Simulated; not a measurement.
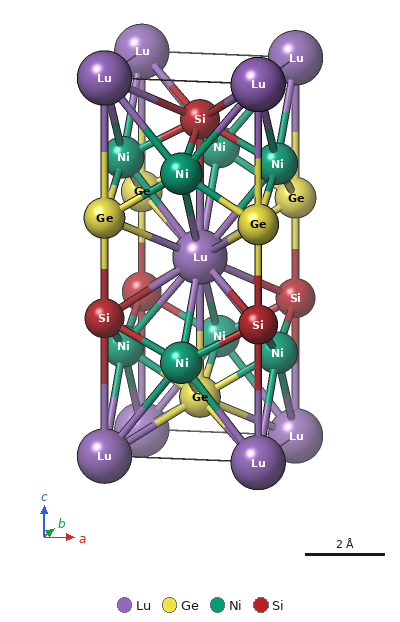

**Figure 1.** The input geometry (ball-and-stick view of the cell 2 times as large as that of the calculation, set on its symmetry axes, seen slightly off an axis). An atom can appear more than once, as a periodic image.

## LuNi2GeSi: geometry relaxation (part 1 of 2)

The run: geometry relaxation of LuNi2GeSi (I4mm, 5 atoms in the cell). Method and program: DFT PBE, scalar-relativistic, plane waves, PAW, no spin polarisation.

The structure derives from a Materials Project entry. It belongs to a series of runs on one base structure; here: Eu -> Lu on all its sites, cell and atoms relaxed.

**Input file**
```yaml
crystal:
  lattice:
    - [-2.017566283, 2.017566283, 4.8959785387]
    - [2.017566283, -2.017566283, 4.8959785387]
    - [2.017566283, 2.017566283, -4.8959785387]
  atoms:
    - { symbol: Lu, position: [0.9989035367, 0.9989035367, 0.0] }
    - { symbol: Ge, position: [0.6287365763, 0.6287365763, 0.0] }
    - { symbol: Ni, position: [0.7544083904, 0.2544083904, 0.5] }
    - { symbol: Ni, position: [0.2544083904, 0.7544083904, 0.5] }
    - { symbol: Si, position: [0.3635421062, 0.3635421062, 0.0] }
basis:
  ecutwfc: 420
kpoints:
  mp_grid: { grid: [8, 8, 8] }
hamiltonian:
  xc: pbe
scf:
  occupations: { method: gaussian, width: 0.1 }
output:
  forces: true
  stress: true
  eigenvalues: true
relax:
  adjacent_minimum: "off"
  f_tol: 0.05
  max_steps: 50
  cell: { stress_tol: 0.5 }
```

Command:
```bash
dft run input.yaml --threads 8 --pin off --max-ram 14336MiB --backend cpu --events-out ev --progress --plain --runs-dir out
```

**What the program printed**
```
Engine: dft, aarch64-unknown-linux-gnu
Pseudopotentials: kind: paw
Pseudopotential: Lu, paw, valence charge 25, recommended cutoff 420 eV (normal), Lu.paw
Pseudopotential: Ge, paw, valence charge 14, recommended cutoff 420 eV (normal), Ge.paw
Pseudopotential: Ni, paw, valence charge 18, recommended cutoff 420 eV (normal), Ni.paw
Pseudopotential: Si, paw, valence charge 4, recommended cutoff 420 eV (normal), Si.paw
Functional definition: PBE
  parameter kappa = 0.804
  parameter beta = 0.06672455060314922
  exchange = pbe_x(kappa = kappa, mu = beta*pi^2/3)
  correlation = pbe_c(beta = beta)
Crystal: 5 atoms, lattice volume = 79.718 Å³
Basis set: ecut = 420 eV, 1573 PW (Γ), exchange–correlation on 80×80×80 points (8 copies of the dense FFT grid, shifted against one another)
Bands: 48, of which v1, the nominal top of the filled ones, is band 40 counted from 1 (39 counted from 0)
Symmetry: 8 space group operations
Space group: I4mm (ITA 107), of the structure as read, at distance tolerance 4.3e-5 Å
k-points: 59 of 512 (time reversal used)
Non-local potential: Lu, projectors of the file, l = 0: 3, l = 1: 2, l = 2: 2, l = 3: 3
Non-local potential: Ge, projectors of the file, l = 0: 2, l = 1: 2, l = 2: 3, l = 3: 1
Non-local potential: Ni, projectors of the file, l = 0: 3, l = 1: 2, l = 2: 3, l = 3: 1
Non-local potential: Si, projectors of the file, l = 0: 2, l = 1: 2, l = 2: 2
PAW form: soft (Blöchl's): semilocal exchange-correlation on the pseudo side does not see the compensation charge
PAW one-centre angular grid: Lu, 590 points (default); XC on 64 Gauss nodes
PAW one-centre angular grid: Ge, 590 points (default); XC on 64 Gauss nodes
PAW one-centre angular grid: Ni, 590 points (default); XC on 64 Gauss nodes
PAW one-centre angular grid: Si, 110 points (default); XC on 64 Gauss nodes
Initial density: superposition of atomic densities (neutral atoms: chi_scale 0, normalization atom), corrected by the library's trained network
Initial wavefunctions: pseudopotential atomic-orbital guess
Functional: x = pbe(κ = 0.804, μ = 0.2195149727645171), c = pbe(β = 0.06672455060314922)
SCF iter   1: F=—  HF=-31346.177863 eV  |F-HF|=—  |Δ(HF+E_count)|=         —  Δρ=3.61e-3  dr2=8.57e-3  ethr=1.77e-3  ⟨swp⟩=6.6  Hψ=12287  notcnv=0  defer=8
preconditioner: auto → Kerker (q_TF=auto, 2.724 Å⁻¹)  [metal: Δε(μ)=0.024 eV  Ē_g=12.982 eV  σ=0.100 eV  W_gap=0.13  n_scr=32 (ndim 8)  ℏωp=32.5 eV  f_vac=0.000  D(μ)=3.76/eV (n_scr^D=32)]
SCF iter   2: F=—  HF=-31346.172744 eV  |F-HF|=—  |Δ(HF+E_count)|=   5.12e-3  Δρ=1.34e-3  dr2=1.60e-3  ethr=1.08e-5  ⟨swp⟩=2.9  Hψ=6137  notcnv=0  defer=23
SCF iter   3: F=—  HF=-31346.172742 eV  |F-HF|=—  |Δ(HF+E_count)|=   1.40e-6  Δρ=3.85e-4  dr2=1.62e-4  ethr=2.02e-6  ⟨swp⟩=2.0  Hψ=3957  notcnv=0  defer=23
SCF iter   4: F=—  HF=-31346.172768 eV  |F-HF|=—  |Δ(HF+E_count)|=   2.60e-5  Δρ=2.47e-4  dr2=5.63e-5  ethr=2.05e-7  ⟨swp⟩=3.0  Hψ=5395  notcnv=0  defer=23
SCF iter   5: F=—  HF=-31346.172712 eV  |F-HF|=—  |Δ(HF+E_count)|=   5.63e-5  Δρ=9.43e-5  dr2=6.41e-6  ethr=7.13e-8  ⟨swp⟩=3.0  Hψ=5515  notcnv=0  defer=23
SCF iter   6: F=—  HF=-31346.172706 eV  |F-HF|=—  |Δ(HF+E_count)|=   5.83e-6  Δρ=6.63e-5  dr2=2.69e-6  ethr=8.11e-9  ⟨swp⟩=2.0  Hψ=5007  notcnv=0  defer=23
SCF iter   7: F=—  HF=-31346.172706 eV  |F-HF|=—  |Δ(HF+E_count)|=   4.53e-7  Δρ=2.37e-5  dr2=3.64e-7  ethr=3.40e-9  ⟨swp⟩=2.0  Hψ=4912  notcnv=0  defer=23
SCF iter   8: F=-31346.172706 eV  HF=-31346.172706 eV  |F-HF|=5.02e-8  |Δ(HF+E_count)|=   3.26e-8  Δρ=6.00e-6  dr2=4.83e-8  ethr=1.27e-10  ⟨swp⟩=11.4  Hψ=17737  notcnv=0
SCF 1 converged in 8 iterations: F = -31346.172706 eV  dr2 = 4.83e-8
  greatest PAW one-centre occupation: 1.001 electrons in one spin orbital (limit 2), on the Ni atom at site 3 (counted from 0), in its partial waves of l = 1
relax step   1: F+E_penalty+E_count = -31346.17270560 eV  Δ(F+E_penalty+E_count) = +0.000e0 eV  max|allowed force component| = 6.925e-1 eV/Å  Δτ_max = 0.0000 Å  P = -4.493 GPa  Ω = 79.718 Å³  (8 SCF iters, dr2 threshold 1.00e-7 eV, accepted)
Crystal: 5 atoms, lattice volume = 75.708 Å³
Basis set: ecut = 420 eV, 1491 PW (Γ), exchange–correlation on 80×80×80 points (8 copies of the dense FFT grid, shifted against one another)
Initial density: handed on by an earlier stage of this run
Initial wavefunctions: those handed on with the density
iter 1 solved again at ethr=1.53e-4 eV; its pass at ethr=3.10e-3 eV (dr2=1.21e-1 eV) is discarded
SCF iter   1: F=—  HF=-31346.291416 eV  |F-HF|=—  |Δ(HF+E_count)|=         —  Δρ=1.17e-2  dr2=1.23e-1  ethr=1.53e-4  ⟨swp⟩=2.2  Hψ=17129  notcnv=0
preconditioner: auto → Kerker (q_TF=auto, 2.748 Å⁻¹)  [metal: Δε(μ)=0.011 eV  Ē_g=13.139 eV  σ=0.100 eV  W_gap=0.06  n_scr=32 (ndim 8)  ℏωp=33.3 eV  f_vac=0.000  D(μ)=3.55/eV (n_scr^D=32)]
SCF iter   2: F=—  HF=-31346.280340 eV  |F-HF|=—  |Δ(HF+E_count)|=   1.11e-2  Δρ=5.49e-3  dr2=3.92e-2  ethr=1.53e-4  ⟨swp⟩=2.0  Hψ=3017  notcnv=0
SCF iter   3: F=—  HF=-31346.275970 eV  |F-HF|=—  |Δ(HF+E_count)|=   4.37e-3  Δρ=1.81e-3  dr2=1.98e-3  ethr=4.96e-5  ⟨swp⟩=3.0  Hψ=4614  notcnv=0
SCF iter   4: F=—  HF=-31346.276955 eV  |F-HF|=—  |Δ(HF+E_count)|=   9.85e-4  Δρ=1.80e-3  dr2=2.21e-3  ethr=2.50e-6  ⟨swp⟩=3.0  Hψ=5498  notcnv=0
SCF iter   5: F=—  HF=-31346.275565 eV  |F-HF|=—  |Δ(HF+E_count)|=   1.39e-3  Δρ=1.03e-3  dr2=5.16e-4  ethr=2.50e-6  ⟨swp⟩=3.0  Hψ=5407  notcnv=0  defer=1
SCF iter   6: F=—  HF=-31346.275539 eV  |F-HF|=—  |Δ(HF+E_count)|=   2.61e-5  Δρ=7.33e-4  dr2=2.51e-4  ethr=6.53e-7  ⟨swp⟩=2.6  Hψ=5582  notcnv=0  defer=1
SCF iter   7: F=—  HF=-31346.275482 eV  |F-HF|=—  |Δ(HF+E_count)|=   5.76e-5  Δρ=9.73e-5  dr2=4.94e-6  ethr=3.18e-7  ⟨swp⟩=2.1  Hψ=4672  notcnv=0  defer=1
SCF iter   8: F=—  HF=-31346.275479 eV  |F-HF|=—  |Δ(HF+E_count)|=   2.43e-6  Δρ=4.12e-5  dr2=1.09e-6  ethr=6.25e-9  ⟨swp⟩=3.3  Hψ=6791  notcnv=0  defer=1
SCF iter   9: F=-31346.275479 eV  HF=-31346.275479 eV  |F-HF|=4.74e-7  |Δ(HF+E_count)|=   1.43e-7  Δρ=2.75e-5  dr2=4.11e-7  ethr=6.33e-10  ⟨swp⟩=11.7  Hψ=17700  notcnv=0
SCF 2 converged in 9 iterations: F = -31346.275479 eV  dr2 = 4.11e-7
relax step   2: F+E_penalty+E_count = -31346.27547862 eV  Δ(F+E_penalty+E_count) = -1.028e-1 eV  max|allowed force component| = 9.579e-2 eV/Å  Δτ_max = 0.0604 Å  P = +0.761 GPa  Ω = 75.708 Å³  energy of the carried Pulay correction = +1.299e-3 eV  (9 SCF iters, dr2 threshold 5.00e-7 eV, accepted)
Crystal: 5 atoms, lattice volume = 75.934 Å³
Basis set: ecut = 420 eV, 1493 PW (Γ), exchange–correlation on 80×80×80 points (8 copies of the dense FFT grid, shifted against one another)
iter 1 solved again at ethr=4.56e-6 eV; its pass at ethr=3.10e-3 eV (dr2=3.61e-3 eV) is discarded
SCF iter   1: F=—  HF=-31346.280833 eV  |F-HF|=—  |Δ(HF+E_count)|=         —  Δρ=1.75e-3  dr2=3.47e-3  ethr=4.56e-6  ⟨swp⟩=3.0  Hψ=16733  notcnv=0
preconditioner: auto → Kerker (q_TF=auto, 2.746 Å⁻¹)  [metal: Δε(μ)=0.011 eV  Ē_g=13.159 eV  σ=0.100 eV  W_gap=0.06  n_scr=32 (ndim 8)  ℏωp=33.3 eV  f_vac=0.000  D(μ)=3.54/eV (n_scr^D=32)]
SCF iter   2: F=—  HF=-31346.280496 eV  |F-HF|=—  |Δ(HF+E_count)|=   3.38e-4  Δρ=9.04e-4  dr2=1.39e-3  ethr=4.39e-6  ⟨swp⟩=1.0  Hψ=2834  notcnv=0
SCF iter   3: F=—  HF=-31346.280279 eV  |F-HF|=—  |Δ(HF+E_count)|=   2.16e-4  Δρ=2.89e-4  dr2=9.53e-5  ethr=1.77e-6  ⟨swp⟩=2.0  Hψ=4668  notcnv=0
SCF iter   4: F=—  HF=-31346.280302 eV  |F-HF|=—  |Δ(HF+E_count)|=   2.21e-5  Δρ=2.37e-4  dr2=3.15e-5  ethr=1.21e-7  ⟨swp⟩=3.0  Hψ=6046  notcnv=0
SCF iter   5: F=—  HF=-31346.280260 eV  |F-HF|=—  |Δ(HF+E_count)|=   4.20e-5  Δρ=1.02e-4  dr2=6.57e-6  ethr=3.99e-8  ⟨swp⟩=3.0  Hψ=5558  notcnv=0
SCF iter   6: F=—  HF=-31346.280255 eV  |F-HF|=—  |Δ(HF+E_count)|=   4.56e-6  Δρ=4.96e-5  dr2=1.64e-6  ethr=8.32e-9  ⟨swp⟩=3.0  Hψ=5084  notcnv=0
SCF iter   7: F=-31346.280255 eV  HF=-31346.280255 eV  |F-HF|=9.15e-8  |Δ(HF+E_count)|=   2.27e-7  Δρ=1.65e-5  dr2=1.37e-7  ethr=6.33e-10  ⟨swp⟩=9.4  Hψ=17916  notcnv=0
SCF 3 converged in 7 iterations: F = -31346.280255 eV  dr2 = 1.37e-7
  greatest PAW one-centre occupation: 1.001 electrons in one spin orbital (limit 2), on the Ni atom at site 2 (counted from 0), in its partial waves of l = 1
relax step   3: F+E_penalty+E_count = -31346.28025468 eV  Δ(F+E_penalty+E_count) = -4.776e-3 eV  max|allowed force component| = 8.716e-2 eV/Å  Δτ_max = 0.0070 Å  P = +0.239 GPa  Ω = 75.934 Å³  energy of the carried Pulay correction = +1.224e-3 eV  (7 SCF iters, dr2 threshold 5.00e-7 eV, accepted)
Crystal: 5 atoms, lattice volume = 76.219 Å³
iter 1 solved again at ethr=1.01e-6 eV; its pass at ethr=3.10e-3 eV (dr2=7.95e-4 eV) is discarded
SCF iter   1: F=—  HF=-31346.280355 eV  |F-HF|=—  |Δ(HF+E_count)|=         —  Δρ=8.02e-4  dr2=7.46e-4  ethr=1.01e-6  ⟨swp⟩=3.0  Hψ=15221  notcnv=0
preconditioner: auto → Kerker (q_TF=auto, 2.745 Å⁻¹)  [metal: Δε(μ)=0.002 eV  Ē_g=13.137 eV  σ=0.100 eV  W_gap=0.01  n_scr=32 (ndim 8)  ℏωp=33.2 eV  f_vac=0.000  D(μ)=3.55/eV (n_scr^D=32)]
SCF iter   2: F=—  HF=-31346.280247 eV  |F-HF|=—  |Δ(HF+E_count)|=   1.09e-4  Δρ=4.89e-4  dr2=3.98e-4  ethr=9.44e-7  ⟨swp⟩=1.0  Hψ=2833  notcnv=0
SCF iter   3: F=—  HF=-31346.280157 eV  |F-HF|=—  |Δ(HF+E_count)|=   9.01e-5  Δρ=1.44e-4  dr2=1.65e-5  ethr=5.03e-7  ⟨swp⟩=2.0  Hψ=4213  notcnv=0
SCF iter   4: F=—  HF=-31346.280163 eV  |F-HF|=—  |Δ(HF+E_count)|=   5.76e-6  Δρ=1.11e-4  dr2=7.03e-6  ethr=2.09e-8  ⟨swp⟩=3.0  Hψ=6244  notcnv=0
SCF iter   5: F=—  HF=-31346.280152 eV  |F-HF|=—  |Δ(HF+E_count)|=   1.06e-5  Δρ=3.43e-5  dr2=1.28e-6  ethr=8.90e-9  ⟨swp⟩=3.0  Hψ=5178  notcnv=0
SCF iter   6: F=-31346.280151 eV  HF=-31346.280152 eV  |F-HF|=9.00e-8  |Δ(HF+E_count)|=   3.34e-7  Δρ=1.59e-5  dr2=1.87e-7  ethr=6.01e-10  ⟨swp⟩=8.5  Hψ=17458  notcnv=0
SCF 4 converged in 6 iterations: F = -31346.280151 eV  dr2 = 1.87e-7
relax step   4: F+E_penalty+E_count = -31346.28015145 eV  Δ(F+E_penalty+E_count) = +1.032e-4 eV  max|allowed force component| = 9.769e-2 eV/Å  Δτ_max = 0.0106 Å  P = -0.419 GPa  Ω = 76.219 Å³  energy of the carried Pulay correction = +1.130e-3 eV  (6 SCF iters, dr2 threshold 4.75e-7 eV, rejected (line search))
Crystal: 5 atoms, lattice volume = 76.006 Å³
iter 1 solved again at ethr=2.18e-7 eV; its pass at ethr=3.10e-3 eV (dr2=1.72e-4 eV) is discarded
SCF iter   1: F=—  HF=-31346.280904 eV  |F-HF|=—  |Δ(HF+E_count)|=         —  Δρ=5.12e-4  dr2=1.78e-4  ethr=2.18e-7  ⟨swp⟩=3.0  Hψ=14970  notcnv=0
preconditioner: auto → Kerker (q_TF=auto, 2.746 Å⁻¹)  [metal: Δε(μ)=0.017 eV  Ē_g=13.150 eV  σ=0.100 eV  W_gap=0.10  n_scr=32 (ndim 8)  ℏωp=33.3 eV  f_vac=0.000  D(μ)=3.53/eV (n_scr^D=32)]
SCF iter   2: F=—  HF=-31346.280875 eV  |F-HF|=—  |Δ(HF+E_count)|=   2.82e-5  Δρ=2.70e-4  dr2=8.35e-5  ethr=2.18e-7  ⟨swp⟩=1.0  Hψ=2833  notcnv=0
SCF iter   3: F=—  HF=-31346.280860 eV  |F-HF|=—  |Δ(HF+E_count)|=   1.54e-5  Δρ=7.07e-5  dr2=8.12e-6  ethr=1.06e-7  ⟨swp⟩=2.0  Hψ=4172  notcnv=0
SCF iter   4: F=—  HF=-31346.280863 eV  |F-HF|=—  |Δ(HF+E_count)|=   3.17e-6  Δρ=1.52e-5  dr2=4.19e-7  ethr=1.03e-8  ⟨swp⟩=2.0  Hψ=5036  notcnv=0
SCF iter   5: F=—  HF=-31346.280844 eV  |F-HF|=—  |Δ(HF+E_count)|=   1.92e-5  Δρ=1.37e-5  dr2=1.34e-7  ethr=5.30e-10  ⟨swp⟩=3.0  Hψ=5462  notcnv=0
SCF iter   6: F=—  HF=-31346.280844 eV  |F-HF|=—  |Δ(HF+E_count)|=   1.32e-7  Δρ=5.51e-6  dr2=2.15e-8  ethr=1.69e-10  ⟨swp⟩=3.0  Hψ=5756  notcnv=0
SCF iter   7: F=—  HF=-31346.280844 eV  |F-HF|=—  |Δ(HF+E_count)|=   3.04e-9  Δρ=3.01e-6  dr2=5.93e-9  ethr=6.33e-12  ⟨swp⟩=7.8  Hψ=16259  notcnv=0
SCF iter   8: F=-31346.280844 eV  HF=-31346.280844 eV  |F-HF|=2.84e-10  |Δ(HF+E_count)|=   2.72e-9  Δρ=9.91e-7  dr2=8.78e-10  ethr=6.33e-12  ⟨swp⟩=5.9  Hψ=12847  notcnv=0
SCF 5 converged in 8 iterations: F = -31346.280844 eV  dr2 = 8.78e-10
relax step   5: F+E_penalty+E_count = -31346.28084385 eV  Δ(F+E_penalty+E_count) = -5.892e-4 eV  max|allowed force component| = 1.664e-2 eV/Å  Δτ_max = 0.0045 Å  P = +0.044 GPa  Ω = 76.006 Å³  energy of the carried Pulay correction = +1.200e-3 eV  (8 SCF iters, accepted)
Initial wavefunctions: pseudopotential atomic-orbital guess (no wavefunctions were taken with the density)
iter 1 solved again at ethr=5.95e-8 eV; its pass at ethr=3.10e-3 eV (dr2=4.70e-5 eV) is discarded
SCF iter   1: F=—  HF=-31346.279648 eV  |F-HF|=—  |Δ(HF+E_count)|=         —  Δρ=5.79e-5  dr2=4.25e-7  ethr=5.95e-8  ⟨swp⟩=5.0  Hψ=24329  notcnv=0
preconditioner: auto → Kerker (q_TF=auto, 2.746 Å⁻¹)  [metal: Δε(μ)=0.016 eV  Ē_g=13.151 eV  σ=0.100 eV  W_gap=0.09  n_scr=32 (ndim 8)  ℏωp=33.3 eV  f_vac=0.000  D(μ)=3.54/eV (n_scr^D=32)]
SCF iter   2: F=—  HF=-31346.279644 eV  |F-HF|=—  |Δ(HF+E_count)|=   3.51e-6  Δρ=6.18e-5  dr2=1.68e-6  ethr=5.38e-10  ⟨swp⟩=3.0  Hψ=7116  notcnv=0
SCF iter   3: F=—  HF=-31346.279644 eV  |F-HF|=—  |Δ(HF+E_count)|=   4.20e-8  Δρ=2.91e-5  dr2=4.11e-7  ethr=5.38e-10  ⟨swp⟩=3.0  Hψ=5076  notcnv=0
SCF iter   4: F=—  HF=-31346.279644 eV  |F-HF|=—  |Δ(HF+E_count)|=   1.06e-7  Δρ=1.19e-5  dr2=6.12e-8  ethr=5.21e-10  ⟨swp⟩=2.9  Hψ=4934  notcnv=0
SCF iter   5: F=—  HF=-31346.279644 eV  |F-HF|=—  |Δ(HF+E_count)|=   5.75e-8  Δρ=4.09e-6  dr2=5.59e-9  ethr=7.74e-11  ⟨swp⟩=3.0  Hψ=5954  notcnv=0
SCF iter   6: F=-31346.279644 eV  HF=-31346.279644 eV  |F-HF|=1.20e-9  |Δ(HF+E_count)|=   3.63e-9  Δρ=8.87e-7  dr2=2.53e-10  ethr=6.33e-12  ⟨swp⟩=7.2  Hψ=15323  notcnv=0
SCF 6 converged in 6 iterations: F = -31346.279644 eV  dr2 = 2.53e-10
relax step   6: F+E_penalty+E_count = -31346.27964382 eV  Δ(F+E_penalty+E_count) = +1.200e-3 eV  max|allowed force component| = 1.666e-2 eV/Å  Δτ_max = 0.0000 Å  P = +0.045 GPa  Ω = 76.006 Å³  stress off target by 1.77e-1 GPa  SCF on the basis re-selected at this cell (its energy is not comparable with the rows above)  (6 SCF iters)
```

Run time: the PBE cell relaxation behind this (5 atoms in its input) took 32 s on 8 threads of Arm Neoverse V2, with a peak memory of 0.66 GiB. The host was shared, and the program was a development build.
